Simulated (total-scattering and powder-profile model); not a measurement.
# How far must one measure? G(r) of Mg₉Si₅ and the range of Q

Mg₉Si₅ in the hexagonal space group P6₃/m; a = 7.135 Å and c = 12.294 Å (computed by DFT). G(r) was computed from the structure for X-rays, with the data cut at Q = 8, 24 and 35 Å⁻¹.

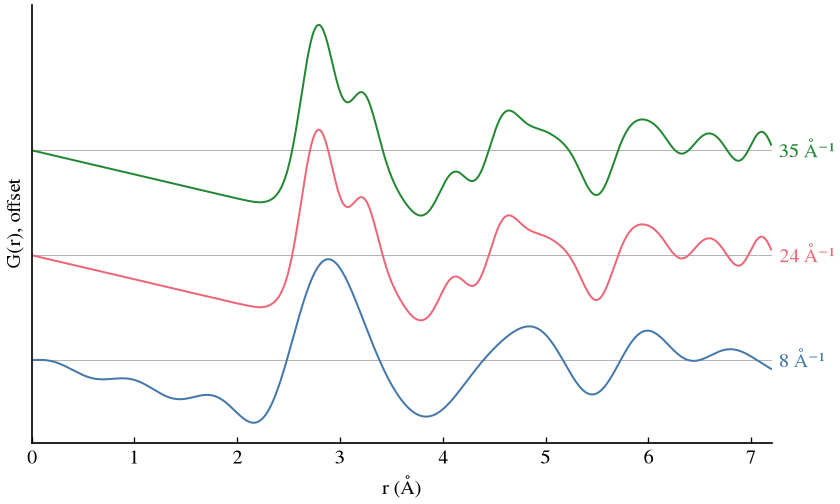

Two distances can be told apart only if they differ by about π/Q_max, which is 0.39 Å at 8 Å⁻¹ and 0.09 Å at 35 Å⁻¹. Thermal motion sets another limit: the pairs at the first distance alone give a peak about 0.31 Å wide, however far the data go. The cut also leaves ripples around every peak, with a period of about 2π/Q_max, 0.79 Å in the lowest curve. They are no distances, though they look like small peaks. The structure is taken as given: this run doesn't tell whether it is the form that the compound takes at room conditions.
